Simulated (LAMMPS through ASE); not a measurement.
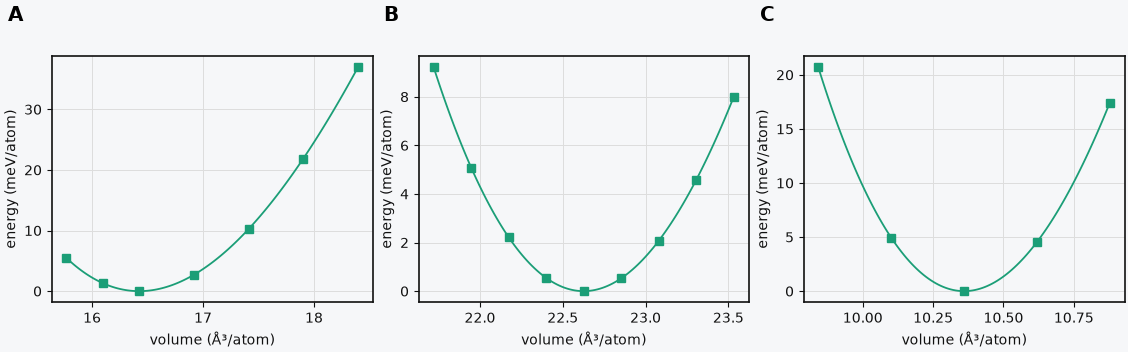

Each panel shows the energy against volume for one of these solids: Ge, Fd-3m (No. 227); SiC, P6_3mc (No. 186); Zn, Fm-3m (No. 225).

How it was computed, with LAMMPS through ASE ASE 3.29.0, LAMMPS 22 Jul 2025 update 4: interatomic potential or force field; energies at scaled volumes of the given cell, shape and fractions fixed unless a setting frees them, counted from the fit's minimum, third-order Birch-Murnaghan fit.

> Which panel belongs to which solid?

A is Zn (energy from 0.00 meV/atom to 36.92 meV/atom, V0 16.43 Å³/atom, B0 62 GPa); B is Ge (energy from 0.00 meV/atom to 9.21 meV/atom, V0 22.63 Å³/atom, B0 75.7 GPa); C is SiC (energy from 0.00 meV/atom to 20.69 meV/atom, V0 10.36 Å³/atom, B0 234 GPa).

For SiC, limits of the calculation: shape and atomic fractions are frozen while scaling, which makes layered, chain and framework solids too stiff.

Run times: 3 timed runs behind this took 0.79 to 1.4 s of wall time each, on one thread of Arm Neoverse V1 or Intel Xeon Platinum 8488C (Sapphire Rapids). The hosts were shared with other jobs.
